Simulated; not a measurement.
# TiFe (Pm-3m): phonons along a line and the smearing, part 2 of 2

Wanted: frequencies of TiFe (Pm-3m) solved wavevector by wavevector at several smearings. The first relaxation steps of the session are not shown, so no cell shown is the starting entry, unless a step says so.

DFT PBEsol, scalar-relativistic, plane waves, PAW.

So far. Step 2 (Relaxation): The largest force is now zero by symmetry and the largest stress component 0.0027 GPa, small enough for phonons. Step 4 (Wavevectors along a line: Fermi–Dirac smearing of 0.25 …): Against step 3 (now smearing width 0.25 eV), the free energy moves by -46.0 meV an atom. The relaxed cell has a = 2.915 Å (conventional setting).

## 5. Wavevectors along a line: Fermi–Dirac smearing of 0.04 eV (continued)

Each wavevector solved by linear response. Frequency against |q| along the line:

```
|q| along the line (Å⁻¹)  mode 1 = mode 2 (cm⁻¹)  mode 3 (cm⁻¹)  mode 4 (cm⁻¹)  mode 5 (cm⁻¹)  mode 6 (cm⁻¹)
                   0.000                       0              0            251            251            251
                   0.135                    24.1           54.7            250            250            262
                   0.404                    71.9            153            243            243            312
                   0.673                     119            226            228            228            365
                   0.943                     151            213            213            264            390
```

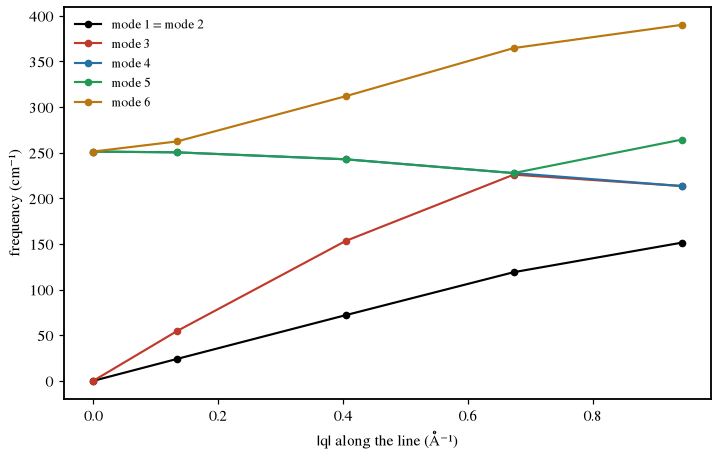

Frequency against |q| along the line.

Against step 3 (now smearing width 0.04 eV), the free energy moves by +4.0 meV an atom.

## 6. Wavevectors along a line: Methfessel–Paxton smearing of 0.2 eV

Each wavevector is solved by itself, so no interpolation smooths a dip of the branch.

input.yaml

```yaml
crystal:
  lattice:
    - [2.9152856154, 0.0, 0.0]
    - [0.0, 2.9152856154, 0.0]
    - [0.0, 0.0, 2.9152856154]
  atoms:
    - { symbol: Ti, position: [0.5, 0.5, 0.5] }
    - { symbol: Fe, position: [0.0, 0.0, 0.0] }
kpoints:
  mp_grid: { grid: [16, 16, 16] }
hamiltonian:
  xc: pbesol
scf:
  occupations: { method: methfessel_paxton, width: 0.2 }
output:
  eigenvalues: true
phonons:
  method: dfpt
  qpoints:
    - [0, 0, 0]
    - [0.0, 0.0625, 0.0]
    - [0.0, 0.1875, 0.0]
    - [0.0, 0.3125, 0.0]
    - [0.0, 0.4375, 0.0]
```

On the command line:

```
> dft run input.yaml --threads 4 --pin off --max-ram 8192MiB --backend cpu --events-out ev --progress --plain --runs-dir out
```

Numbers of over 12 decimals in the logs are rounded to 6 here.

What it wrote:

```text
[...]
Crystal: 2 atoms, lattice volume = 24.777 Å³
Basis set: ecut = 420 eV, 461 PW (Γ), exchange–correlation on 40×40×40 points (8 copies of the dense FFT grid, shifted against one another)
Bands: 18, of which v1, the nominal top of the filled ones, is band 14 counted from 1 (13 counted from 0)
Symmetry: 48 space group operations
k-points: 165 of 4096
[...]
SCF iter   1: F=—  HF=-6923.705196 eV  |F-HF|=—  |Δ(HF+E_count)|=         —  Δρ=2.20e-2  dr2=9.64e-2  ethr=1.77e-3  ⟨swp⟩=4.7  Hψ=23844  notcnv=0
[...]
SCF iter   9: F=-6923.696716 eV  HF=-6923.696716 eV  |F-HF|=1.82e-12  |Δ(HF+E_count)|=  4.55e-12  S|Δr|=    0.00e0  Δρ=6.42e-9  dr2=1.14e-14  ethr=1.00e-12  ⟨swp⟩=8.0  Hψ=14958  notcnv=0
SCF 1 converged in 9 iterations: F = -6923.696716 eV  dr2 = 1.14e-14
[...]
SCF converged after 9 iterations
Stability not checked: this state was not tested for a lower state beside it, because cold or Methfessel-Paxton smearing, or corrected tetrahedra, fill the levels in a way that the test cannot read (fill_not_monotonic; see scf.lower_state_search)
Free energy (F): -6923.696716 eV
[...]
Internal energy: -6923.699623 eV  (E = F + TS)
E sigma→0 (E₀):  -6923.697443 eV
Entropy (-TS):   0.002906 eV (1.453 meV/atom)
Fermi energy:    18.140592 eV
[...]
--- Band table (eV; the first three rows and the last of 165) ---
  k-point 0: bands = [... 10 lower, 14.1574, 17.0962, 17.0962, 17.0962, 19.4771, 19.4771, 21.5310, 21.5310, ... 4 higher]
  k-point 1: bands = [... 10 lower, 14.2032, 17.0898, 17.0898, 17.1150, 19.4245, 19.4975, 21.4007, 21.4007, ... 4 higher]
  k-point 2: bands = [... 10 lower, 14.3321, 17.0730, 17.0730, 17.1699, 19.2693, 19.5524, 21.0598, 21.0598, ... 4 higher]
  k-point 164: bands = [... 10 lower, 15.9407, 16.1206, 16.1206, 16.1206, 18.2267, 18.2267, 21.8518, 21.8518, ... 4 higher]
[...]
ASR residual: 1.135e-5 → 0.000e0 eV/Å²; symmetrization residual: 1.706e-6 eV/Å²
  ASR residual per site (eV/Å²): 1.13e-5 7.57e-7
  Γ frequencies (cm⁻¹): 0.00 0.00 0.00 251.68 251.68 251.68
[...]
--- Phonons (arbitrary-q DFPT): 5 explicit q-points ---
[...]
```

Wall time 3.4 min (4 threads of Arm Neoverse V2, shared host); peak memory 2 GiB; 13 min of CPU time.

Each wavevector solved by linear response. Frequency against |q| along the line:

```
|q| along the line (Å⁻¹)  mode 1 = mode 2 (cm⁻¹)  mode 3 (cm⁻¹)  mode 4 (cm⁻¹)  mode 5 (cm⁻¹)  mode 6 (cm⁻¹)
                   0.000                       0              0            252            252            252
                   0.135                    24.1           54.9            251            251            264
                   0.404                    72.0            153            243            243            312
                   0.673                     119            226            228            228            365
                   0.943                     151            214            214            265            391
```

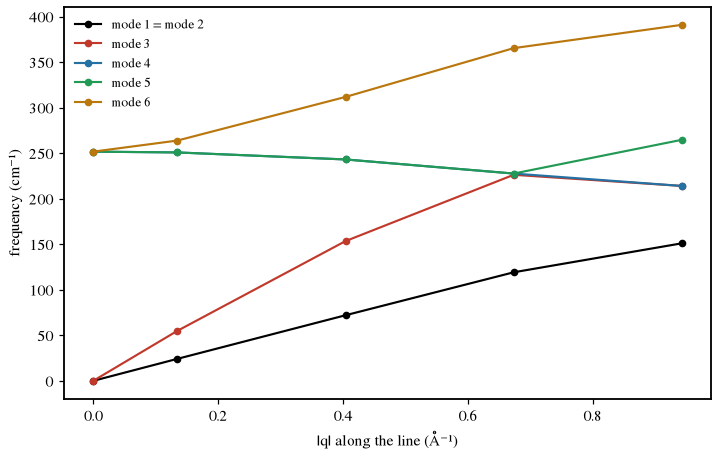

Frequency against |q| along the line.

Against step 3 (now occupations Methfessel-Paxton and smearing width 0.2 eV), the free energy moves by +5.0 meV an atom.

## 7. The lowest branch at each setting

The lowest frequency by |q| along the line:

```
|q| along the line (Å⁻¹)  fermi dirac 0.1 eV, k 16x16x16 (cm⁻¹)  fermi dirac 0.25 eV, k 16x16x16 (cm⁻¹)  fermi dirac 0.04 eV, k 16x16x16 (cm⁻¹)  methfessel paxton 0.2 eV, k 16x16x16 (cm⁻¹)
                   0.000                                      0                                       0                                       0                                            0
                   0.135                                   23.9                                    23.1                                    24.1                                         24.1
                   0.404                                   71.4                                    69.1                                    71.9                                         72.0
                   0.673                                    118                                     115                                     119                                          119
                   0.943                                    152                                     152                                     151                                          151
```

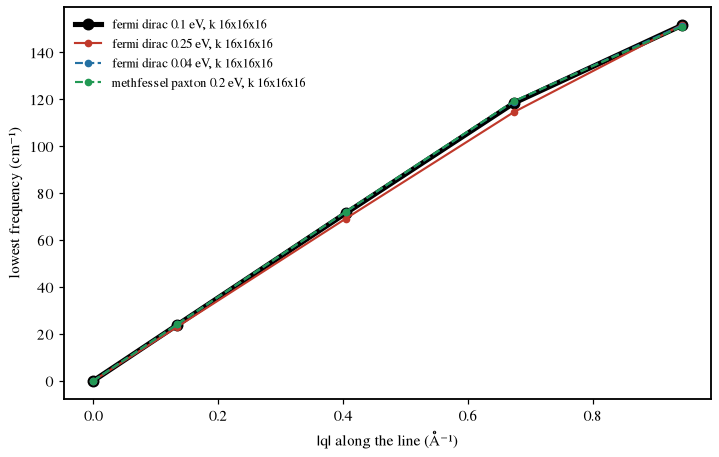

Lowest frequency, plotted against |q| along the line.

## 8. Outcome

- phonon run of the rows without a label of their own: PBEsol, k 16×16×16
- lowest branch at the last solved point, Fermi–Dirac 0.1 eV: 152 cm⁻¹ at |q| = 0.943 Å⁻¹
- lowest branch at the last solved point, Fermi–Dirac 0.25 eV: 152 cm⁻¹ at |q| = 0.943 Å⁻¹
- lowest branch at the last solved point, Fermi–Dirac 0.04 eV: 151 cm⁻¹ at |q| = 0.943 Å⁻¹
- lowest branch at the last solved point, Methfessel–Paxton 0.2 eV: 151 cm⁻¹ at |q| = 0.943 Å⁻¹

What this shows: No branch softens by more than 4 % of the top frequency as the smearing narrows, so no anomaly that hangs on the smearing shows at these points. The line holds 5 wavevectors, so a narrow dip between them would be missed. Between Fermi–Dirac 0.25 eV and Fermi–Dirac 0.04 eV the largest change, with modes counted by rank of frequency, is in mode 6 at |q| = 0.673 Å⁻¹, from 336 to 365 cm⁻¹. Where branches cross, a count by rank can hide a softening. At the narrowest width the k mesh may not resolve the Fermi surface, so part of the change can be mesh noise.

[Logs are printed without paths, hosts, clocks, repeated set-up lines and the standing remarks that a program may print on its own settings, such as how far it seeks lower states.]

[Hosts, paths, dates, database ids (printed as entryN), source tags and the programs' standing remarks are cut or masked in the printed files.]
